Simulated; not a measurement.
# C₃H₁₁BSi: one molecule under many settings

Aim: run C₃H₁₁BSi under a spread of inputs, and see what each costs and gives.

Method: the settings change from run to run; program: unnamed code, Gaussian basis.

### Step 1. The relaxed structure

The geometry comes from an earlier relaxation with PBE0-D4 in a triple-zeta def2 set; it is a stationary point, not always the lowest conformer.

SMILES `BCC(C)[SiH3]`, 16 atoms, charge 0, spin multiplicity 1.

Atoms are counted from 1 here; the program's logs count them from 0.

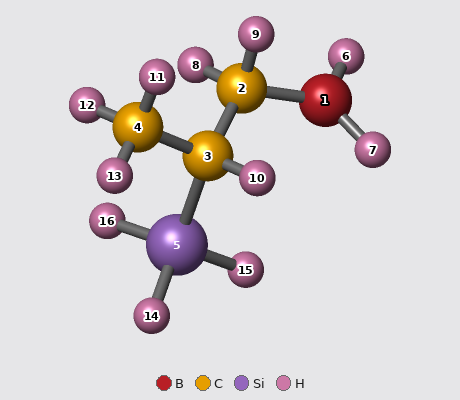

The geometry (boron red, carbon amber, silicon purple, hydrogen pink); atoms are numbered from 1 in the order of the file.

### Step 2. PBE0-DH/6-31G*

Options: finite nuclei.

in.yaml

```yaml
crystal:
  periodic: [false, false, false]
  atoms:
    - {symbol: B, position_ang: [-0.215025, 2.142339, 0.777142]}
    - {symbol: C, position_ang: [0.278063, 0.679476, 0.898921]}
    - {symbol: C, position_ang: [0.351512, -0.188743, -0.357820]}
    - {symbol: C, position_ang: [1.187203, -1.448535, -0.153573]}
    - {symbol: Si, position_ang: [-1.392405, -0.607574, -0.932853]}
    - {symbol: H, position_ang: [-0.528491, 2.756845, 1.756212]}
    - {symbol: H, position_ang: [-0.204769, 2.710390, -0.279049]}
    - {symbol: H, position_ang: [-0.193303, 0.143902, 1.732597]}
    - {symbol: H, position_ang: [1.308231, 0.868175, 1.276398]}
    - {symbol: H, position_ang: [0.799892, 0.409538, -1.161442]}
    - {symbol: H, position_ang: [2.210028, -1.195048, 0.144071]}
    - {symbol: H, position_ang: [0.765250, -2.077676, 0.636092]}
    - {symbol: H, position_ang: [1.246661, -2.054344, -1.061644]}
    - {symbol: H, position_ang: [-1.381363, -1.330138, -2.234338]}
    - {symbol: H, position_ang: [-2.194898, 0.640005, -1.078761]}
    - {symbol: H, position_ang: [-2.059387, -1.471314, 0.082249]}
basis:
  gaussian: {orbitals: "6-31G*", nuclear_model: gaussian}
hamiltonian: {xc: {name: PBE0-DH}}
output: {forces: true}
```

Started as:

```console
> dft run in.yaml --threads 4 --pin off --events-out ev --progress --plain --max-ram 10444MiB
```

What it wrote, cut to the lines that bear on the results:

```text
Functional definition: PBE0-DH
  name "PBE0-DH"
  cite "Brémond & Adamo, J. Chem. Phys. 135, 024106 (2011) doi:10.1063/1.3604569"
  cite "Perdew, Burke & Ernzerhof, Phys. Rev. Lett. 77, 3865 (1996) doi:10.1103/PhysRevLett.77.3865"
[...]
1091 factors; integrals over basis functions are off by at most 7.8e-4 eV
[...]
mean field -11831.33843215 eV, -434.7936678122 hartree, gradient 3.6e-6 eV, S^2 0.000000; 0 other end points of the search recorded, 0 dependent functions left out
9 core orbitals not correlated: weight in the atoms' cores, before any rotation towards them, 1.000 or more for the frozen orbitals, at most 0.000 for the correlated occupied ones
reference -11831.33844903 eV, -434.7936684328 hartree; 15, 15 occupied and 77, 77 virtual orbitals, 1091 factors
second order -18.62806142 eV of doubles, -0.00000000 eV of singles
[...]
Total energy: -11833.66695671 eV, -434.8792395116 hartree
Atom 0 at    -0.215025     2.142339     0.777142 Å, force    -0.099636     0.154586    -0.042682 eV/Å
Atom 1 at     0.278063     0.679476     0.898921 Å, force     0.168685    -0.137464     0.138510 eV/Å
Atom 2 at     0.351512    -0.188743    -0.357820 Å, force     0.022410     0.062577    -0.062103 eV/Å
Atom 3 at     1.187203    -1.448535    -0.153573 Å, force     0.024484    -0.032000     0.029741 eV/Å
Atom 4 at    -1.392405    -0.607574    -0.932853 Å, force    -0.100252    -0.029739    -0.009631 eV/Å
Atom 5 at    -0.528491     2.756845     1.756212 Å, force     0.016022    -0.010267    -0.034697 eV/Å
Atom 6 at    -0.204769     2.710390    -0.279049 Å, force     0.006143    -0.002215     0.043861 eV/Å
Atom 7 at    -0.193303     0.143902     1.732597 Å, force    -0.000092     0.017414    -0.051173 eV/Å
Atom 8 at     1.308231     0.868175     1.276398 Å, force    -0.056959    -0.034535    -0.039982 eV/Å
Atom 9 at     0.799892     0.409538    -1.161442 Å, force     0.015418    -0.025077     0.046202 eV/Å
Atom 10 at     2.210028    -1.195048     0.144071 Å, force    -0.035263    -0.011242    -0.011871 eV/Å
Atom 11 at     0.765250    -2.077676     0.636092 Å, force     0.016163     0.028157    -0.029212 eV/Å
Atom 12 at     1.246661    -2.054344    -1.061644 Å, force     0.003165     0.025241     0.026709 eV/Å
Atom 13 at    -1.381363    -1.330138    -2.234338 Å, force    -0.010958     0.022682     0.039050 eV/Å
Atom 14 at    -2.194898     0.640005    -1.078761 Å, force     0.019724    -0.053370    -0.002401 eV/Å
Atom 15 at    -2.059387    -1.471314     0.082249 Å, force     0.010946     0.025252    -0.040320 eV/Å
Dipole moment:     0.222234    -0.078451     0.058114 e Å
```

Run time: 4 s. Hardware: 4 threads of Arm Neoverse V2, shared host.

Largest force 0.258 eV/Å, dipole 1.17 D.

### Step 3. HSE06/aug-cc-pVDZ

This run has charge +1, multiplicity 2, density fitting with def2-universal-jkfit, D3(BJ) dispersion.

in.yaml: that of step 2 with these lines changed.

```diff
@@ -20,4 +20,6 @@
 basis:
-  gaussian: {orbitals: "6-31G*", nuclear_model: gaussian}
-hamiltonian: {xc: {name: PBE0-DH}}
+  gaussian: {orbitals: aug-cc-pVDZ, fitting: {mean_field: def2-universal-jkfit}}
+total_charge: 1
+magnetization: {spin_polarized: true, initial_magnetization: 1}
+hamiltonian: {xc: {name: HSE06}, dispersion: d3bj}
 output: {forces: true}
```

The command is unchanged.

What it wrote:

```text
Functional definition: HSE06
  name "HSE06"
  cite "Heyd, Scuseria & Ernzerhof, J. Chem. Phys. 118, 8207 (2003) doi:10.1063/1.1564060"
  cite "Krukau, Vydrov, Izmaylov & Scuseria, J. Chem. Phys. 125, 224106 (2006) doi:10.1063/1.2404663"
  cite "Heyd & Scuseria, J. Chem. Phys. 120, 7274 (2004) doi:10.1063/1.1668634"
  cite "Ernzerhof & Perdew, J. Chem. Phys. 109, 3313 (1998) doi:10.1063/1.476928"
  cite "Perdew, Burke & Ernzerhof, Phys. Rev. Lett. 77, 3865 (1996) doi:10.1103/PhysRevLett.77.3865"
  parent pbe
  parameter a = 0.25
  parameter omega = 0.11/bohr
  # The whole range is PBE's own exchange, as in plane waves. The composition of these papers is wPBEh.
  exchange = pbe_x - a*pbe_x_sr(omega) + a*exact_x_sr(omega)
  correlation = pbe_c
626 factors; integrals over basis functions are off by at most 3.2e-1 eV
626 factors; integrals over basis functions are off by at most 5.9e-7 eV
mean field evaluation 1: about -11799.7414 eV, gradient 6.6e1 eV
mean field evaluation 2: about -11670.3066 eV, gradient 1.5e2 eV
mean field evaluation 4: about -11820.0847 eV, gradient 2.1e1 eV
mean field evaluation 8: about -11824.9039 eV, gradient 1.4e0 eV
mean field evaluation 16: about -11824.9239 eV, gradient 8.1e-3 eV
mean field evaluation 32: about -11824.3851 eV, gradient 5.9e0 eV
mean field -11824.92394461 eV, -434.5579397431 hartree, gradient 2.1e-5 eV, S^2 0.753158; 6 other end points of the search recorded, 0 dependent functions left out
the calculation of the forces begins
reference -11824.92402040 eV, -434.5579425284 hartree; 24, 23 occupied and 194, 195 virtual orbitals, 626 factors
Total energy: -11825.16937675 eV, -434.5669592078 hartree
Atom 0 at    -0.215025     2.142339     0.777142 Å, force    -0.089611     0.823072     0.515837 eV/Å
Atom 1 at     0.278063     0.679476     0.898921 Å, force    -1.583186    -0.950012    -0.555393 eV/Å
Atom 2 at     0.351512    -0.188743    -0.357820 Å, force     5.109276     1.140603     2.340138 eV/Å
Atom 3 at     1.187203    -1.448535    -0.153573 Å, force    -1.900271    -0.871860    -0.692434 eV/Å
Atom 4 at    -1.392405    -0.607574    -0.932853 Å, force    -3.244620    -0.873673    -0.895277 eV/Å
Atom 5 at    -0.528491     2.756845     1.756212 Å, force     0.066337     0.010333    -0.000437 eV/Å
Atom 6 at    -0.204769     2.710390    -0.279049 Å, force    -0.089437    -0.097039    -0.338619 eV/Å
Atom 7 at    -0.193303     0.143902     1.732597 Å, force    -0.008967    -0.139660     0.095403 eV/Å
Atom 8 at     1.308231     0.868175     1.276398 Å, force     0.386223     0.127116    -0.284928 eV/Å
Atom 9 at     0.799892     0.409538    -1.161442 Å, force    -0.539169     0.134173    -0.718655 eV/Å
Atom 10 at     2.210028    -1.195048     0.144071 Å, force     0.298043     0.523795     0.078140 eV/Å
Atom 11 at     0.765250    -2.077676     0.636092 Å, force     0.114807    -0.131552     0.271702 eV/Å
Atom 12 at     1.246661    -2.054344    -1.061644 Å, force     0.133673    -0.063450    -0.144762 eV/Å
Atom 13 at    -1.381363    -1.330138    -2.234338 Å, force     0.579647    -0.008547    -0.100193 eV/Å
Atom 14 at    -2.194898     0.640005    -1.078761 Å, force     0.398416     0.387795     0.127013 eV/Å
Atom 15 at    -2.059387    -1.471314     0.082249 Å, force     0.368840    -0.011094     0.302466 eV/Å
Dipole moment:     0.283427    -0.104877     0.012259 e Å
```

It took 13 s on 4 threads of Arm Neoverse V2, shared host; peak memory 0.82 GiB.

Largest force 5.734 eV/Å, ⟨S²⟩ 0.753.

### Step 4. B2PLYP/pcseg-2

Options: the search for lower states set to light.

in.yaml: that of step 3 with these lines changed.

```diff
@@ -20,6 +20,4 @@
 basis:
-  gaussian: {orbitals: aug-cc-pVDZ, fitting: {mean_field: def2-universal-jkfit}}
-total_charge: 1
-magnetization: {spin_polarized: true, initial_magnetization: 1}
-hamiltonian: {xc: {name: HSE06}, dispersion: d3bj}
-output: {forces: true}
+  gaussian: {orbitals: pcseg-2}
+hamiltonian: {xc: {name: B2PLYP}}
+scf: {lower_state_search: light}
```

Same command.

What it wrote, cut to the lines that bear on the results:

```text
Functional definition: B2PLYP
  name "B2PLYP"
  cite "Grimme, J. Chem. Phys. 124, 034108 (2006) doi:10.1063/1.2148954"
  cite "Becke, Phys. Rev. A 38, 3098 (1988) doi:10.1103/PhysRevA.38.3098"
  cite "Lee, Yang & Parr, Phys. Rev. B 37, 785 (1988) doi:10.1103/PhysRevB.37.785"
[...]
1776 factors; integrals over basis functions are off by at most 1.1e-3 eV
[...]
mean field -11831.25006198 eV, -434.7904202683 hartree, gradient 7.3e-6 eV, S^2 0.000000; 0 other end points of the search recorded, 0 dependent functions left out
9 core orbitals not correlated: weight in the atoms' cores, before any rotation towards them, 1.000 or more for the frozen orbitals, at most 0.000 for the correlated occupied ones
reference -11831.25029807 eV, -434.7904289445 hartree; 15, 15 occupied and 284, 284 virtual orbitals, 1776 factors
second order -24.84075456 eV of doubles, -0.00000000 eV of singles
Total energy: -11837.95730180 eV, -435.0369067855 hartree
```

It took 7 s on 4 threads of Arm Neoverse V2, shared host; peak memory 0.96 GiB.

### Step 5. CAM-B3LYP/cc-pVTZ

This run has coordinates scaled by 1.12, a grid of angular degree 47, a point charge of -1.00 e beside it.

in.yaml

```yaml
crystal:
  periodic: [false, false, false]
  atoms:
    - {symbol: B, position_ang: [-0.240828, 2.399419, 0.870399]}
    - {symbol: C, position_ang: [0.311430, 0.761013, 1.006791]}
    - {symbol: C, position_ang: [0.393693, -0.211392, -0.400759]}
    - {symbol: C, position_ang: [1.329668, -1.622359, -0.172002]}
    - {symbol: Si, position_ang: [-1.559493, -0.680482, -1.044796]}
    - {symbol: H, position_ang: [-0.591910, 3.087667, 1.966958]}
    - {symbol: H, position_ang: [-0.229341, 3.035637, -0.312534]}
    - {symbol: H, position_ang: [-0.216499, 0.161170, 1.940509]}
    - {symbol: H, position_ang: [1.465219, 0.972356, 1.429566]}
    - {symbol: H, position_ang: [0.895880, 0.458682, -1.300815]}
    - {symbol: H, position_ang: [2.475231, -1.338454, 0.161359]}
    - {symbol: H, position_ang: [0.857080, -2.326997, 0.712423]}
    - {symbol: H, position_ang: [1.396260, -2.300865, -1.189041]}
    - {symbol: H, position_ang: [-1.547127, -1.489755, -2.502458]}
    - {symbol: H, position_ang: [-2.458286, 0.716806, -1.208213]}
    - {symbol: H, position_ang: [-2.306514, -1.647872, 0.092119]}
basis:
  gaussian: {orbitals: cc-pVTZ, final_grid: {core_spheres: 20, valence_spheres: 16, degree: 47}, point_charges: [{charge: -1.00, position_ang: [7.272, -0.713, 0.169]}]}
hamiltonian: {xc: {name: CAM-B3LYP}}
```

The command is unchanged.

What it wrote, cut to the lines that bear on the results:

```text
Functional definition: CAM-B3LYP
  name "CAM-B3LYP"
  cite "Yanai, Tew & Handy, Chem. Phys. Lett. 393, 51 (2004) doi:10.1016/j.cplett.2004.06.011"
  cite "Iikura, Tsuneda, Yanai & Hirao, J. Chem. Phys. 115, 3540 (2001) doi:10.1063/1.1383587"
  cite "Becke, Phys. Rev. A 38, 3098 (1988) doi:10.1103/PhysRevA.38.3098"
  cite "Lee, Yang & Parr, Phys. Rev. B 37, 785 (1988) doi:10.1103/PhysRevB.37.785"
  cite "Vosko, Wilk & Nusair, Can. J. Phys. 58, 1200 (1980) doi:10.1139/p80-159"
[...]
  # Exact exchange under (alpha + beta erf(omega r))/r, Becke's under what is left of 1/r.
[...]
1648 factors; their error is unknown
462 factors; integrals over basis functions are off by at most 1.7e-5 eV
[...]
mean field -11838.96267847 eV, -435.0738536967 hartree, gradient 2.6e-5 eV, S^2 0.000000; 0 other end points of the search recorded, 0 dependent functions left out
reference -11838.96285279 eV, -435.0738601029 hartree; 24, 24 occupied and 284, 284 virtual orbitals, 1648 factors
Total energy: -11838.96285279 eV, -435.0738601029 hartree
```

Run time: 5 s. Hardware: 4 threads of Arm Neoverse V2, shared host; peak memory 0.85 GiB.

[end of part 1 of 2]
